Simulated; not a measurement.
# V_O (site 2) (−1) in a 64-atom cell of LiLaO2 (P2_1/c)

How does the lattice of LiLaO2 (P2_1/c) respond to V_O (site 2) at charge −1, and which states lie at the filling edge? The model is a cell of 64 host atoms with 1 O taken out.

Calculated with an electronic-structure code; plane-wave PAW DFT, PBEsol; relaxation and single points of a defect supercell at fixed charge in a uniform background.

### 1. Set-up

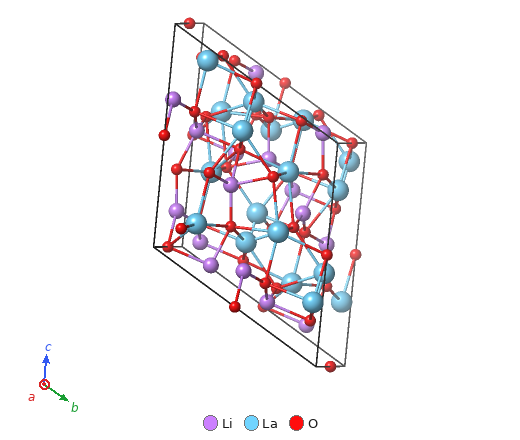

The starting structure, seen slightly off an axis (lithium purple, lanthanum blue, oxygen red). Bonds to atoms that aren't drawn are left out. Some periodic images of atoms are drawn too.

The cell holds 63 atoms: 16 Li, 16 La and 31 O. Its edges and angles: a = 10.981 Å, b = 9.563 Å, c = 10.981 Å, α = 111.2°, β = 111.8°, γ = 111.1°. It derives from LiLaO2 (space group P2_1/c). Nearest the centre at fractional (0.388, 0.303, 0.175): Li14 at 2.13 Å, Li1 at 2.13 Å, La18 at 2.46 Å, La29 at 2.48 Å, La28 at 2.53 Å, La21 at 2.54 Å, O33 at 2.92 Å, O36 at 2.92 Å. The cell carries charge −1.

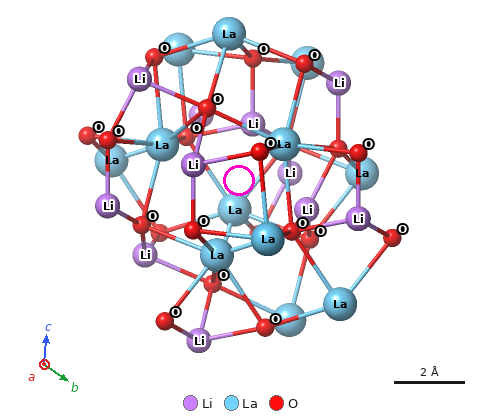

The atoms within 5 Å of the centre. A ring marks the centre wherever it is empty.

Screening for the image-charge correction: ε∞ = (4.50, 4.58, 4.51), ε0 = principal values (19.87, 20.07, 24.42), from a response run on this crystal (DFPT, PBEsol) at that run's own cell.

The cell's shortest repeat is 9.6 Å.

The run is spin-polarised, with the moment locked to 1 μB.

### 2. Relaxing the atoms, PBEsol

Each atom starts 0.05 Å or so off its site in a random direction. Forces are taken at one point at (¼, ¼, ¼). The cell holds 1 electron more than the neutral one, with a uniform background that keeps it neutral on the whole. The electron count is odd, so at least one spin is unpaired; this run locks the moment at 1 μB.

qm1_M1.relax/input.yaml

```yaml
crystal:
  lattice:
    - [-7.10172383, 6.15869257, 5.67639954]
    - [4.55785073, -6.15869257, 5.72242795]
    - [7.10172383, 6.15869257, -5.67639954]
  atoms:
    - { symbol: Li, position: [0.33570452, 0.3238903, 0.34722589] }
    - { symbol: Li, position: [0.33570452, 0.8238903, 0.84722589] }
    - { symbol: Li, position: [0.83570452, 0.3238903, 0.84722589] }
    - { symbol: Li, position: [0.83570452, 0.8238903, 0.34722589] }
    - { symbol: Li, position: [0.02333559, 0.4261097, 0.26181421] }
    - { symbol: Li, position: [0.02333559, 0.9261097, 0.76181421] }
    - { symbol: Li, position: [0.52333559, 0.4261097, 0.76181421] }
    - { symbol: Li, position: [0.52333559, 0.9261097, 0.26181421] }
    - { symbol: Li, position: [0.16429548, 0.1761097, 0.65277411] }
    - { symbol: Li, position: [0.16429548, 0.6761097, 0.15277411] }
    - { symbol: Li, position: [0.66429548, 0.1761097, 0.15277411] }
    - { symbol: Li, position: [0.66429548, 0.6761097, 0.65277411] }
    - { symbol: Li, position: [0.47666441, 0.0738903, 0.73818579] }
    - { symbol: Li, position: [0.47666441, 0.5738903, 0.23818579] }
    - { symbol: Li, position: [0.97666441, 0.0738903, 0.23818579] }
    - { symbol: Li, position: [0.97666441, 0.5738903, 0.73818579] }
    - { symbol: La, position: [0.31346854, 0.49787746, 0.61403179] }
    - { symbol: La, position: [0.31346854, 0.99787746, 0.11403179] }
    - { symbol: La, position: [0.81346854, 0.49787746, 0.11403179] }
    - { symbol: La, position: [0.81346854, 0.99787746, 0.61403179] }
    - { symbol: La, position: [0.11615433, 0.25212254, 0.06559107] }
    - { symbol: La, position: [0.11615433, 0.75212254, 0.56559107] }
    - { symbol: La, position: [0.61615433, 0.25212254, 0.56559107] }
    - { symbol: La, position: [0.61615433, 0.75212254, 0.06559107] }
    - { symbol: La, position: [0.18653146, 0.00212254, 0.38596821] }
    - { symbol: La, position: [0.18653146, 0.50212254, 0.88596821] }
    - { symbol: La, position: [0.68653146, 0.00212254, 0.88596821] }
    - { symbol: La, position: [0.68653146, 0.50212254, 0.38596821] }
    - { symbol: La, position: [0.38384567, 0.24787746, 0.93440893] }
    - { symbol: La, position: [0.38384567, 0.74787746, 0.43440893] }
    - { symbol: La, position: [0.88384567, 0.24787746, 0.43440893] }
    - { symbol: La, position: [0.88384567, 0.74787746, 0.93440893] }
    - { symbol: O, position: [0.12729314, 0.05250471, 0.16469353] }
    - { symbol: O, position: [0.12729314, 0.55250471, 0.66469353] }
    - { symbol: O, position: [0.62729314, 0.05250471, 0.66469353] }
    - { symbol: O, position: [0.62729314, 0.55250471, 0.16469353] }
    - { symbol: O, position: [0.11218881, 0.19749529, 0.82478842] }
    - { symbol: O, position: [0.11218881, 0.69749529, 0.32478842] }
    - { symbol: O, position: [0.61218881, 0.19749529, 0.32478842] }
    - { symbol: O, position: [0.61218881, 0.69749529, 0.82478842] }
    - { symbol: O, position: [0.37270686, 0.44749529, 0.83530647] }
    - { symbol: O, position: [0.37270686, 0.94749529, 0.33530647] }
    - { symbol: O, position: [0.87270686, 0.44749529, 0.33530647] }
    - { symbol: O, position: [0.87270686, 0.94749529, 0.83530647] }
    - { symbol: O, position: [0.38781119, 0.80250471, 0.67521158] }
    - { symbol: O, position: [0.88781119, 0.30250471, 0.67521158] }
    - { symbol: O, position: [0.88781119, 0.80250471, 0.17521158] }
    - { symbol: O, position: [0.08328271, 0.18499896, 0.47130777] }
    - { symbol: O, position: [0.08328271, 0.68499896, 0.97130777] }
    - { symbol: O, position: [0.58328271, 0.18499896, 0.97130777] }
    - { symbol: O, position: [0.58328271, 0.68499896, 0.47130777] }
    - { symbol: O, position: [0.28630881, 0.06500104, 0.64828375] }
    - { symbol: O, position: [0.28630881, 0.56500104, 0.14828375] }
    - { symbol: O, position: [0.78630881, 0.06500104, 0.14828375] }
    - { symbol: O, position: [0.78630881, 0.56500104, 0.64828375] }
    - { symbol: O, position: [0.41671729, 0.31500104, 0.52869223] }
    - { symbol: O, position: [0.41671729, 0.81500104, 0.02869223] }
    - { symbol: O, position: [0.91671729, 0.31500104, 0.02869223] }
    - { symbol: O, position: [0.91671729, 0.81500104, 0.52869223] }
    - { symbol: O, position: [0.21369119, 0.43499896, 0.35171625] }
    - { symbol: O, position: [0.21369119, 0.93499896, 0.85171625] }
    - { symbol: O, position: [0.71369119, 0.43499896, 0.85171625] }
    - { symbol: O, position: [0.71369119, 0.93499896, 0.35171625] }
  host:
    repeats: [1, 1, 1]
    atoms:
      - { symbol: Li, position: [0.33570452, 0.3238903, 0.34722589] }
      - { symbol: Li, position: [0.33570452, 0.8238903, 0.84722589] }
      # ... 62 more atoms of the perfect host
total_charge: -1
basis:
  ecutwfc: 420
  xc_grid: 2
hamiltonian:
  xc: pbesol
kpoints:
  mp_grid: { grid: [1, 1, 1], shift: [0.25, 0.25, 0.25] }
magnetization:
  spin_polarized: true
  initial_magnetization: 1
  spin_locking: { lock_magnetization: hard }
scf:
  occupations: { method: fixed }
  max_iter: 80
output:
  forces: true
  charged_corrections:
    epsilon: [4.5, 4.58, 4.51]
    static_epsilon: [[20.94, 0.0, 1.74], [0.0, 19.87, 0.0], [1.74, 0.0, 23.55]]
    defect_position: [0.387811, 0.302505, 0.175212]
relax:
  f_tol: 0.02
  max_steps: 80
  random_displacement: { amplitude: 0.05, seed: 8609 }
checkpoint:
  write: "../qm1_M1.relax.run"
  compress: false
  write_wavefunctions: true
  write_every: 100000
```

On the command line:

```bash
> dft run input.yaml --threads 4 --pin off --max-ram 7536MiB --backend cpu --events-out ev --progress --plain --runs-dir out
```

Numbers of over 12 decimals in the logs are rounded to 6 here.

Output:

```text
[... repeated set-up lines and file paths are left out, and long positions are rounded to six places ...]
Engine: dft, x86_64-unknown-linux-gnu
Pseudopotentials: kind: paw
Pseudopotential: Li, paw, valence charge 3, recommended cutoff 420 eV (normal), Li.paw
Pseudopotential: La, paw, valence charge 11, recommended cutoff 420 eV (normal), La.paw
Pseudopotential: O, paw, valence charge 6, recommended cutoff 420 eV (normal), O.paw
Functional definition: PBEsol
  exchange = pbesol_x
  correlation = pbesol_c
Crystal: 63 atoms, lattice volume = 819.245 Å³
Basis set: ecut = 420 eV, 16015 PW (Γ), exchange–correlation on 150×128×150 points (8 copies of the dense FFT grid, shifted against one another)
Bands: 269, of which v1, the nominal top of the filled ones, is band 206 counted from 1 (205 counted from 0)
Symmetry: 1 space group operations
k-points: 1
Non-local potential: Li, projectors of the file, l = 0: 3, l = 1: 2, l = 2: 1
Non-local potential: La, projectors of the file, l = 0: 3, l = 1: 2, l = 2: 2, l = 3: 3
Non-local potential: O, projectors of the file, l = 0: 2, l = 1: 2, l = 2: 1
PAW form: soft (Blöchl's): semilocal exchange-correlation on the pseudo side does not see the compensation charge
PAW frozen core: La, regenerated for the run's functional, and the local potential with it (the file was generated under x = pbe(κ = 0.804, μ = 0.219515), c = pbe(β = 0.066725))
PAW frozen core: O, regenerated for the run's functional, and the local potential with it (the file was generated under x = pbe(κ = 0.804, μ = 0.219515), c = pbe(β = 0.066725))
PAW one-centre angular grid: Li, 110 points (default); XC on 64 Gauss nodes
PAW one-centre angular grid: La, 590 points (default); XC on 64 Gauss nodes
PAW one-centre angular grid: O, 110 points (default); XC on 64 Gauss nodes
Initial density: superposition of atomic densities (chi_scale 0.1, normalization cell, long waves kept (reshape's long-wave potential 0.22 eV rms))
Starting moments: Σ|m| = 1 μB on 63 of 63 sites
Initial wavefunctions: pseudopotential atomic-orbital guess
Functional: x = pbesol(κ = 0.804, μ = 0.123457), c = pbesol(β = 0.046)
SCF iter   1: F=—  HF=-119309.136034 eV  |F-HF|=—  |Δ(HF+E_count)|=         —  Δρ=4.03e-2 (↑4.03e-2 ↓3.74e-2)  dr2=6.18e1  dr2_m=1.34e-1  M=1.000 μB ∫|m|=1.053 μB  β_m=0.30  ethr=3.10e-3  ⟨swp⟩=4.0  Hψ=1786  notcnv=0  defer=116
preconditioner: auto → Resta (q_TF=auto, 2.432 Å⁻¹)  ε∞=6.0  [insulator: Δε(μ)=0.068 eV  Ē_g=10.813 eV  n_scr=198 (ndim 8)  ℏωp=24.2 eV  f_vac=0.000  ε∞_Penn≈6.0]
spin=Collinear: Resta preconditioning applied to the charge; magnetization (m = ρ↑ − ρ↓) channel mixes plain (no charge-response kernel on spin).
SCF iter   2: F=—  HF=-119300.199909 eV  |F-HF|=—  |Δ(HF+E_count)|=    8.94e0  Δρ=1.47e-2 (↑1.47e-2 ↓1.44e-2)  dr2=1.19e1  dr2_m=3.05e-2  M=1.000 μB ∫|m|=1.021 μB  β_m=0.36  ethr=3.10e-3  ⟨swp⟩=4.5  Hψ=876  notcnv=0  defer=121
SCF iter   3: F=—  HF=-119299.195642 eV  |F-HF|=—  |Δ(HF+E_count)|=    1.00e0  Δρ=9.05e-3 (↑8.94e-3 ↓9.05e-3)  dr2=4.67e0  dr2_m=8.23e-3  M=1.000 μB ∫|m|=1.025 μB  β_m=0.62  ethr=2.90e-3  ⟨swp⟩=5.0  Hψ=591  notcnv=0  defer=122
SCF iter   4: F=—  HF=-119298.779841 eV  |F-HF|=—  |Δ(HF+E_count)|=   4.16e-1  Δρ=4.13e-3 (↑4.13e-3 ↓3.40e-3)  dr2=6.92e-1  dr2_m=1.03e-2  M=1.000 μB ∫|m|=1.090 μB  β_m=0.59  ethr=1.14e-3  ⟨swp⟩=7.0  Hψ=797  notcnv=0  defer=121
SCF iter   5: F=—  HF=-119298.702975 eV  |F-HF|=—  |Δ(HF+E_count)|=   7.69e-2  Δρ=1.55e-3 (↑1.55e-3 ↓1.31e-3)  dr2=1.19e-1  dr2_m=1.54e-3  M=1.000 μB ∫|m|=1.093 μB  β_m=0.74  ethr=1.68e-4  ⟨swp⟩=6.0  Hψ=769  notcnv=0  defer=123
SCF iter   6: F=—  HF=-119298.714098 eV  |F-HF|=—  |Δ(HF+E_count)|=   1.11e-2  Δρ=1.06e-3 (↑1.06e-3 ↓1.02e-3)  dr2=3.28e-2  dr2_m=1.81e-4  M=1.000 μB ∫|m|=1.113 μB  β_m=0.68  ethr=2.89e-5  ⟨swp⟩=6.5  Hψ=799  notcnv=0  defer=123
SCF iter   7: F=—  HF=-119298.711232 eV  |F-HF|=—  |Δ(HF+E_count)|=   2.87e-3  Δρ=3.71e-4 (↑3.71e-4 ↓3.32e-4)  dr2=4.27e-3  dr2_m=1.25e-4  M=1.000 μB ∫|m|=1.123 μB  β_m=0.75  ethr=7.97e-6  ⟨swp⟩=5.5  Hψ=733  notcnv=0  defer=123
SCF iter   8: F=—  HF=-119298.712550 eV  |F-HF|=—  |Δ(HF+E_count)|=   1.32e-3  Δρ=2.44e-4 (↑2.44e-4 ↓1.10e-4)  dr2=1.94e-3  dr2_m=1.18e-4  M=1.000 μB ∫|m|=1.134 μB  β_m=0.88  ethr=1.04e-6  ⟨swp⟩=5.0  Hψ=913  notcnv=0  defer=123
SCF iter   9: F=—  HF=-119298.713083 eV  |F-HF|=—  |Δ(HF+E_count)|=   5.33e-4  Δρ=1.30e-4 (↑1.30e-4 ↓1.06e-4)  dr2=4.51e-4  dr2_m=2.70e-5  M=1.000 μB ∫|m|=1.146 μB  β_m=0.94  ethr=4.71e-7  ⟨swp⟩=5.0  Hψ=795  notcnv=0  defer=123
SCF iter  10: F=—  HF=-119298.713308 eV  |F-HF|=—  |Δ(HF+E_count)|=   2.25e-4  Δρ=1.62e-4 (↑1.62e-4 ↓1.14e-4)  dr2=8.11e-4  dr2_m=2.71e-5  M=1.000 μB ∫|m|=1.154 μB  β_m=0.85  ethr=1.10e-7  ⟨swp⟩=4.5  Hψ=857  notcnv=0  defer=123
SCF iter  11: F=—  HF=-119298.713299 eV  |F-HF|=—  |Δ(HF+E_count)|=   9.09e-6  Δρ=5.96e-5 (↑5.96e-5 ↓3.36e-5)  dr2=1.21e-4  dr2_m=5.09e-6  M=1.000 μB ∫|m|=1.160 μB  β_m=0.92  ethr=1.10e-7  ⟨swp⟩=4.0  Hψ=777  notcnv=0  defer=123
SCF iter  12: F=—  HF=-119298.713307 eV  |F-HF|=—  |Δ(HF+E_count)|=   8.02e-6  Δρ=4.39e-5 (↑4.39e-5 ↓2.86e-5)  dr2=7.18e-5  dr2_m=2.73e-6  M=1.000 μB ∫|m|=1.167 μB  β_m=0.82  ethr=2.93e-8  ⟨swp⟩=5.0  Hψ=878  notcnv=0  defer=123
[...]
relax step   4: F+E_penalty+E_count = -119299.48615615 eV  Δ(F+E_penalty+E_count) = -1.123e-1 eV  max|allowed force component| = 2.253e-1 eV/Å  Δτ_max = 0.1000 Å  (8 SCF iters, dr2 threshold 7.08e-6 eV, accepted)
relax step   5: F+E_penalty+E_count = -119299.40755753 eV  Δ(F+E_penalty+E_count) = +7.860e-2 eV  max|allowed force component| = 3.341e-1 eV/Å  Δτ_max = 0.1500 Å  (9 SCF iters, dr2 threshold 6.82e-6 eV, rejected (line search))
relax step   6: F+E_penalty+E_count = -119299.51806578 eV  Δ(F+E_penalty+E_count) = -3.191e-2 eV  max|allowed force component| = 3.985e-2 eV/Å  Δτ_max = 0.0733 Å  (12 SCF iters, accepted)
relax step   7: F+E_penalty+E_count = -119299.51994997 eV  Δ(F+E_penalty+E_count) = -1.884e-3 eV  max|allowed force component| = 2.535e-2 eV/Å  Δτ_max = 0.0115 Å  (9 SCF iters, accepted)
relax step   8: F+E_penalty+E_count = -119299.51907407 eV  Δ(F+E_penalty+E_count) = +8.759e-4 eV  max|allowed force component| = 3.628e-2 eV/Å  Δτ_max = 0.0227 Å  (7 SCF iters, rejected (line search))
[...]
relax step   9: F+E_penalty+E_count = -119299.52093809 eV  Δ(F+E_penalty+E_count) = -9.881e-4 eV  max|allowed force component| = 1.003e-2 eV/Å  Δτ_max = 0.0111 Å  (7 SCF iters, accepted)
NSCF: frozen V_eff on 1 k-points
the band table was solved once a step of the walk had ended and its energy, with any forces and stress, was formed, with the checks that follow a solve (2769 applications of the Hamiltonian). They found nothing against the state; [...]
SCF converged after 7 iterations
Stability checked in part: among states of this total moment the steps that led to this state did not find it unstable. No probe was made; neither looks for a lower state of another moment (fixed_total_moment; see scf.lower_state_search)
Magnetization: 1.0000 μB (206.0000 up, 205.0000 down)
Absolute magnetization: 1.2927 μB (∫|ρ↑−ρ↓|, with the PAW one-centre terms)
Spin contamination: 0.0512 ħ² per cell (⟨S²⟩ above its minimum at these occupations)
Per-site moments (μB) at R_I (Å): [(0.015497, 0.782303), (0.000171466, 0.785133), (0.000533755, 0.794929), [... 60 left out ...]
Free energy (F): -119299.520938 eV
Harris-Foulkes:  -119299.520938 eV  (|F-HF|=2.14e-8)
Internal energy: -119299.520938 eV  (E = F + TS)
E sigma→0 (E₀):  -119299.520938 eV
Fermi energy:    12.061463 (↑ 12.061463, ↓ 11.746186) eV
--- Per-component energies (eV) ---
  E_band       = -1308.172893
  E_kinetic    = 8914.665365
  E_local      = -16187.316189  (includes V_loc(G=0)·N_el)
  E_nonlocal   = 2541.120602
  E_hartree    = 5657.393189
  E_xc         = -4695.504145
  E_vxc        = -5545.096555  (∫ρ·V_xc dr)
  E_paw        = -90306.273934  (= ΣΔE_a)
  E_vpaw       = -2346.408111  (= ΣTr[D̂ρ^β])
  E_aug_tail   = 0.075094  (compensation charges beyond the density's cutoff)
  E_ewald      = -25227.486995
  E_core_change = 3.806076  (= ΣΔE_core)
  E_smearing   = -0.000000  (= −TS)
  E_closure    = 0.000000  (closes the sum)
  E_deformation_potential = -20.501500  (in the stress; not in F)
  Σ components = -119299.520938   (vs F -119299.520938, Δ=0.00e0)
--- Forces (eV/Å), atoms counted from 1 ---
  atom   1  Li     0.00060918    -0.00190014     0.00043173
  atom   2  Li     0.00029510     0.00158244     0.00345821
  [... 11 atoms left out ...]
  atom  14  Li     0.00322228    -0.00168129     0.00470787
  [... 3 atoms left out ...]
  atom  18  La     0.00015371     0.00188893    -0.00061816
  [... 2 atoms left out ...]
  atom  21  La    -0.00181703    -0.00361453     0.00661907
  [... 6 atoms left out ...]
  atom  28  La     0.00174897     0.00483017    -0.00712500
  atom  29  La    -0.00293535     0.00167651     0.00296040
  [... 3 atoms left out ...]
  atom  33  O      0.00412509     0.00443007    -0.00128896
  [... 2 atoms left out ...]
  atom  36  O     -0.00243330    -0.00237252    -0.00121843
  [... 14 atoms left out ...]
  atom  51  O      0.00070728    -0.00096891    -0.00113089
  [... 9 atoms left out ...]
  atom  61  O     -0.00851692    -0.01002500    -0.00116362
  [... 2 atoms left out ...]
  max |Σ_I F_I| component: 1.27e-5 eV/Å
--- Charged-cell corrections in eV (Makov–Payne, q = -1.000 e, ε = [[20.940, 0.000, 1.740], [0.000, 19.870, 0.000], [1.740, 0.000, 23.550]]) ---
  F (periodic)     = -119299.520938  (uncorrected; the corrections below are reported, never added to it)
  E_corr1          = +0.103348  (monopole, q²α_M/2ε̄L, of the cell on which ε is isotropic)
  F Makov-Payne    = -119299.417590  (F + E_corr1; no measured alignment; for a localised charge, not one spread in a band: unchecked)
  no potential alignment in this run, which stands beside a crystal: run the host's input off dft write-host-input, and read the two finished runs by dft place-levels (neither reads a slab, a wire or a sheet, whose cell leaves a vacuum)
--- Band table (eV) ---
  k-point 0 ↑: bands = ["-34.1486", "-34.1245", "-34.1199", "-34.1129", [... 261 left out ...] "13.9537", "13.9601", "13.9761", "13.9817"]
  k-point 0 ↓: bands = ["-34.1481", "-34.1234", "-34.1199", "-34.1132", [... 261 left out ...] "13.9634", "13.9754", "13.9868", "13.9924"]
--- Relaxed structure (9 steps of the walk, 6 accepted, 0 SCFs on fresh bases) ---
  F+E_penalty+E_count = -119299.52093809 eV   max|allowed force component| = 1.003e-2 eV/Å
  atoms:
    - { symbol: Li, position: [0.330874, 0.313130, 0.355088] }
    - { symbol: Li, position: [0.334090, 0.823372, 0.847047] }
    [... 11 atoms left out ...]
    - { symbol: Li, position: [0.495590, 0.606105, 0.246192] }
    [... 3 atoms left out ...]
    - { symbol: La, position: [0.316506, 0.997958, 0.116085] }
    [... 2 atoms left out ...]
    - { symbol: La, position: [0.116159, 0.253957, 0.068590] }
    [... 6 atoms left out ...]
    - { symbol: La, position: [0.687335, 0.500211, 0.386275] }
    - { symbol: La, position: [0.387812, 0.249988, 0.932439] }
    [... 3 atoms left out ...]
    - { symbol: O, position: [0.128677, 0.056723, 0.166918] }
    [... 2 atoms left out ...]
    - { symbol: O, position: [0.623641, 0.549815, 0.162701] }
    [... 14 atoms left out ...]
    - { symbol: O, position: [0.588828, 0.694196, 0.473023] }
    [... 9 atoms left out ...]
    - { symbol: O, position: [0.214129, 0.936047, 0.852368] }
    [... 2 atoms left out ...]
```

Run time: 4.2 min. Hardware: 4 threads of Intel Xeon Platinum 8259CL at 2.50GHz (Skylake/Cascade Lake), shared host; peak memory 2.6 GiB; 16 min of CPU time.

The steps of the relaxation:

```
step  energy less that of the first step (eV)  largest force component (eV/Å)
   1                                   0.0000                          0.9184
   2                                   0.2694                          1.3308
   3                                  -0.6606                          0.3366
   4                                  -0.7728                          0.2253
   5                                  -0.6943                          0.3341
   6                                  -0.8048                          0.0398
   7                                  -0.8066                          0.0254
   8                                  -0.8058                          0.0363
   9                                  -0.8076                          0.0100
```

Relaxation steps 2, 5, 8 were tried and not accepted.

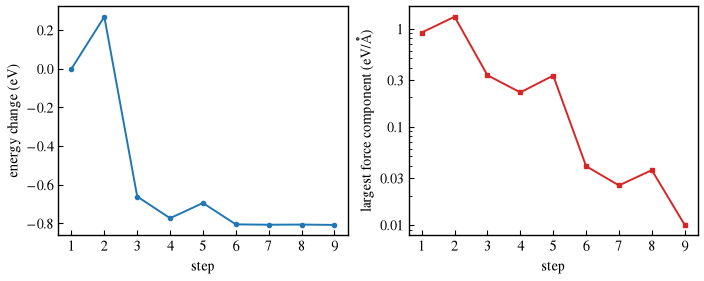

Energy and largest force along the relaxation.

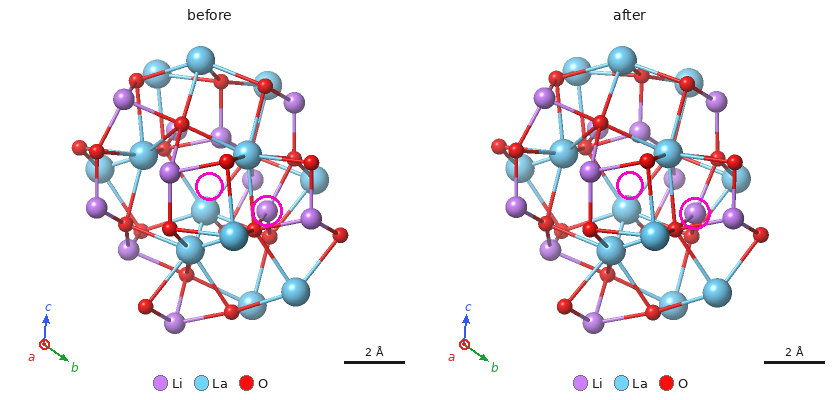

Before and after: the atoms that start within 5 Å of the centre. Li14, which moves most, is ringed if it is among them. A ring with no atom in it marks the empty centre.

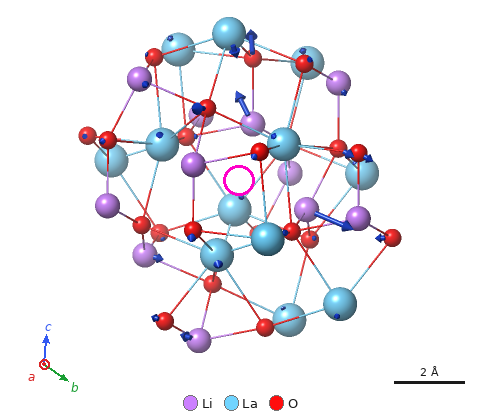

Displacements in the relaxation from the typed sites near the centre, exaggerated, the mean shift taken out; the longest in the cell stands for 0.26 Å. A ring marks the centre wherever it is empty.

The atoms that moved most (Å, from the sites as typed, ahead of the random displacement, the mean shift of all atoms taken out):

```csv
atom,dx,dy,dz,length
Li14,0.064,-0.029,0.245,0.255
O56,0.124,0.037,-0.142,0.192
Li1,0.036,0.089,-0.135,0.165
O39,-0.115,0.066,0.028,0.135
La23,0.010,-0.085,0.021,0.089
Li9,-0.012,-0.007,-0.077,0.079
O51,0.010,-0.008,0.073,0.074
Li6,0.020,0.001,0.059,0.062
```

The largest force component ends at 0.0100 eV/Å, within the tolerance of 0.02 eV/Å. The energy fell by 0.81 eV, counted from the randomly displaced start.

Neighbours of the ideal centre at the end:

```csv
atom,distance (Å)
Li1,2.263
Li14,2.375
La18,2.475
La29,2.528
La28,2.541
La21,2.550
O36,2.899
O33,2.910
```

[end of part 1 of 3]

[Logs are printed without paths, hosts, clocks, repeated set-up lines and the standing remarks that a program may print on its own settings, such as how far it seeks lower states.]

[Hosts, paths, dates, database ids (printed as entryN), source tags and the programs' standing remarks are cut or masked in the printed files.]

[A defect's name tells the site on which it was built; relaxed atoms can leave that site.]

[For some hosts the program warned that the k-mesh of the response run may be too coarse for force constants and the static dielectric constant; such warnings are not shown here.]
